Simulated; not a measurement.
Run report: ZrTi, single-point calculation

- system: ZrTi (P-6m2, 2 atoms in the cell)
- method: DFT LDA, scalar-relativistic, plane waves, PAW, no spin polarisation

The structure derives from a Materials Project entry. Figures and captions count atoms from 1; the log counts them from 0 in places.

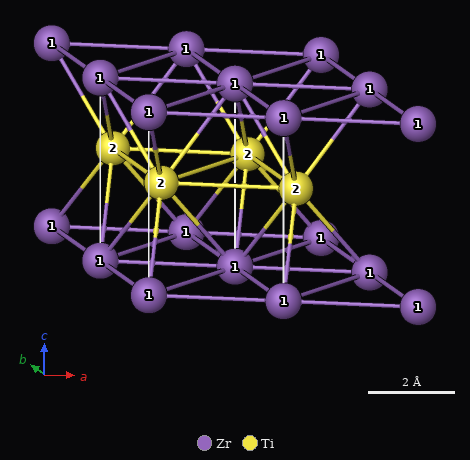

**Figure 1.** The structure (ball-and-stick view of the cell of the calculation, repeated 2 × 2 × 1, seen slightly off an axis; atoms are numbered from 1 in the order of the input). Near neighbours in the crystal (not all of them lie inside the picture): Zr has 6 Ti at 2.87 Å and 6 Zr at 3.17 Å; Ti has 6 Ti at 3.17 Å and 6 Zr at 2.87 Å.

**The input**
```yaml
crystal:
  lattice:
    - [3.1738, 0.0, 0.0]
    - [-1.5869, 2.7485914265, 0.0]
    - [0.0, 0.0, 4.4236]
  atoms:
    - { symbol: Zr, position: [0.0, 0.0, 0.0] }
    - { symbol: Ti, position: [0.3333333333, 0.6666666667, 0.5] }
basis:
  ecutwfc: 520.0
kpoints:
  mp_grid: { grid: [18, 18, 10] }
hamiltonian:
  xc: lda
  pseudopotentials: { kind: paw }
scf:
  occupations: { method: gaussian, width: 0.15 }
output:
  forces: true
  stress: true
  eigenvalues: true
```

Machine: 1 thread of Arm Neoverse N1, 98 GiB of memory available, shared host.

Command:
```bash
dft run input.yaml --threads 1 --pin off --max-ram 2048MiB --backend cpu --events-out ev --progress --plain --runs-dir out
```

**Log**
```
Engine: dft, aarch64-unknown-linux-gnu
Pseudopotentials: kind: paw
Pseudopotential: Zr, paw, valence charge 12, recommended cutoff 420 eV (normal), Zr.paw
Pseudopotential: Ti, paw, valence charge 12, recommended cutoff 420 eV (normal), Ti.paw
Functional definition: SPW92
  exchange = slater_x
  correlation = pw_c
Crystal: 2 atoms, lattice volume = 38.589 Å³
Basis set: ecut = 520 eV, 1043 PW (Γ)
Bands: 16, of which v1, the nominal top of the filled ones, is band 12 counted from 1 (11 counted from 0)
Symmetry: 12 space group operations
Space group: P-6m2 (ITA 187), of the structure as read, at distance tolerance 3.4e-5 Å
k-points: 222 of 3240 (time reversal used)
Non-local potential: Zr, projectors of the file, l = 0: 3, l = 1: 2, l = 2: 2, l = 3: 2
Non-local potential: Ti, projectors of the file, l = 0: 3, l = 1: 2, l = 2: 3, l = 3: 1
PAW form: soft (Blöchl's): semilocal exchange-correlation on the pseudo side does not see the compensation charge
PAW frozen core: Zr, regenerated for the run's functional, and the local potential with it (the file was generated under x = pbe(κ = 0.804, μ = 0.2195149727645171), c = pbe(β = 0.06672455060314922))
PAW frozen core: Ti, regenerated for the run's functional, and the local potential with it (the file was generated under x = pbe(κ = 0.804, μ = 0.2195149727645171), c = pbe(β = 0.06672455060314922))
PAW one-centre angular grid: Zr, 590 points (default); XC on 64 Gauss nodes
PAW one-centre angular grid: Ti, 590 points (default); XC on 64 Gauss nodes
Initial density: superposition of atomic densities (neutral atoms: chi_scale 0, normalization atom), corrected by the library's trained network
Initial wavefunctions: pseudopotential atomic-orbital guess
Functional: x = slater, c = lda
SCF iter   1: F=—  HF=-6527.500230 eV  |F-HF|=—  |Δ(HF+E_count)|=         —  Δρ=7.08e-3  dr2=1.54e-2  ethr=1.77e-3  ⟨swp⟩=4.7  Hψ=14889  notcnv=0
preconditioner: auto → none  [metal: Δε(μ)=0.007 eV  Ē_g=2.979 eV  σ=0.150 eV  W_gap=0.03  n_scr=8 (ndim 8)  ℏωp=16.9 eV  f_vac=0.000  D(μ)=2.19/eV (n_scr^D=22)  sad-step TF]
SCF iter   2: F=—  HF=-6527.498641 eV  |F-HF|=—  |Δ(HF+E_count)|=   1.59e-3  Δρ=4.48e-3  dr2=9.60e-3  ethr=6.43e-5  ⟨swp⟩=1.0  Hψ=5328  notcnv=0
SCF iter   3: F=—  HF=-6527.497357 eV  |F-HF|=—  |Δ(HF+E_count)|=   1.28e-3  Δρ=6.01e-4  dr2=1.78e-4  ethr=4.00e-5  ⟨swp⟩=2.0  Hψ=4207  notcnv=0
SCF iter   4: F=—  HF=-6527.497337 eV  |F-HF|=—  |Δ(HF+E_count)|=   1.97e-5  Δρ=2.31e-4  dr2=5.99e-5  ethr=7.44e-7  ⟨swp⟩=2.0  Hψ=4443  notcnv=0
SCF iter   5: F=—  HF=-6527.497330 eV  |F-HF|=—  |Δ(HF+E_count)|=   7.64e-6  Δρ=7.39e-5  dr2=1.87e-6  ethr=2.50e-7  ⟨swp⟩=1.6  Hψ=3918  notcnv=0
SCF iter   6: F=—  HF=-6527.497329 eV  |F-HF|=—  |Δ(HF+E_count)|=   4.19e-7  Δρ=2.07e-5  dr2=1.60e-7  ethr=7.79e-9  ⟨swp⟩=2.1  Hψ=4705  notcnv=0
SCF iter   7: F=-6527.497329 eV  HF=-6527.497329 eV  |F-HF|=2.28e-9  |Δ(HF+E_count)|=   1.68e-8  Δρ=3.53e-6  dr2=3.78e-9  ethr=4.17e-10  ⟨swp⟩=3.7  Hψ=10137  notcnv=0
SCF 1 converged in 7 iterations: F = -6527.497329 eV  dr2 = 3.78e-9
  greatest PAW one-centre occupation: 0.999 electrons in one spin orbital (limit 2), on the Ti atom at site 1 (counted from 0), in its partial waves of l = 0
SCF converged after 7 iterations
Free energy (F): -6527.497329 eV
Harris-Foulkes:  -6527.497329 eV  (|F-HF|=2.28e-9)
Internal energy: -6527.472171 eV  (E = F + TS)
E sigma→0 (E₀):  -6527.484750 eV
Entropy (-TS):   -0.025158 eV (-12.579 meV/atom)
Fermi energy:    14.210767 eV
--- Per-component energies (eV) ---
  E_band       = -235.987111
  E_kinetic    = 608.596554
  E_local      = -1430.469446  (includes V_loc(G=0)·N_el)
  E_nonlocal   = 97.875759
  E_hartree    = 528.619812
  E_xc         = -257.718188
  E_vxc        = -313.017765  (∫ρ·V_xc dr)
  E_paw        = -3848.830966  (= ΣΔE_a)
  E_vpaw       = -256.209714  (= ΣTr[D̂ρ^β])
  E_aug_tail   = 0.000058  (compensation charges beyond the density's cutoff)
  E_ewald      = -2226.242104
  E_core_change = 0.696351  (= ΣΔE_core)
  E_smearing   = -0.025158  (= −TS)
  E_closure    = -0.000000  (closes the sum)
  Σ components = -6527.497329   (vs F -6527.497329, Δ=0.00e0)
--- Forces (eV/Å), atoms counted from 1 ---
  atom   1  Zr    -0.00000000    -0.00000000     0.00000000
  atom   2  Ti     0.00000000     0.00000000     0.00000000
  max |Σ_I F_I| component: 1.11e-16 eV/Å
--- Stress (GPa, compression-positive) ---
       -3.826097      -0.000000       0.000000
       -0.000000      -3.826097       0.000000
        0.000000       0.000000       6.262498
  P = ⅓ Tr σ = -0.4632 GPa (-4.632 kbar)
--- Band table (eV; the first three rows and the last of 222) ---
  k-point 0: bands = ["-41.9591", "-34.0417", "-18.6515", "-18.3900", "-18.3900", "-12.2113", "-11.7141", "-11.7141", "8.3827", "11.2393", "14.7937", "14.7937", "15.2845", "15.2845", "15.7962", "15.7962"]
  k-point 1: bands = ["-41.9590", "-34.0422", "-18.6472", "-18.3898", "-18.3898", "-12.2209", "-11.7143", "-11.7143", "8.4908", "11.2633", "14.6294", "14.6294", "15.3794", "15.3794", "15.8575", "15.8575"]
  k-point 2: bands = ["-41.9587", "-34.0434", "-18.6361", "-18.3894", "-18.3894", "-12.2458", "-11.7151", "-11.7151", "8.8049", "11.3079", "14.4206", "14.4206", "15.2208", "15.2208", "15.6682", "16.1941"]
  k-point 221: bands = ["-41.9240", "-33.9210", "-18.5978", "-18.5711", "-18.5495", "-12.3019", "-12.2692", "-12.1185", "12.5759", "12.7042", "13.2728", "13.3207", "14.2278", "14.2820", "16.1878", "16.2368"]
```

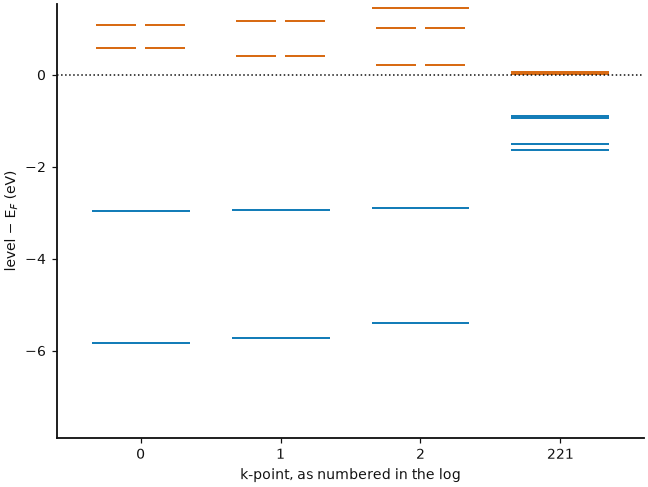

**Figure 2.** Kohn–Sham levels near the Fermi level (dotted) at the few k-points that the log prints; levels within 0.02 eV of each other stand side by side. The system is metallic on the full mesh.

**Results in brief**

```tsv
quantity	value
outcome	converged
space group (tolerance 0.01 Å)	P-6m2 (187)
electrons treated	24
free energy	−6527.4973 eV
Fermi energy	14.211 eV
gap on the k-point mesh	none (metallic)
pressure	−0.46 GPa
largest force (length of the vector)	under 0.001 eV/Å
wall time	26 s
peak memory	0.48 GiB
```
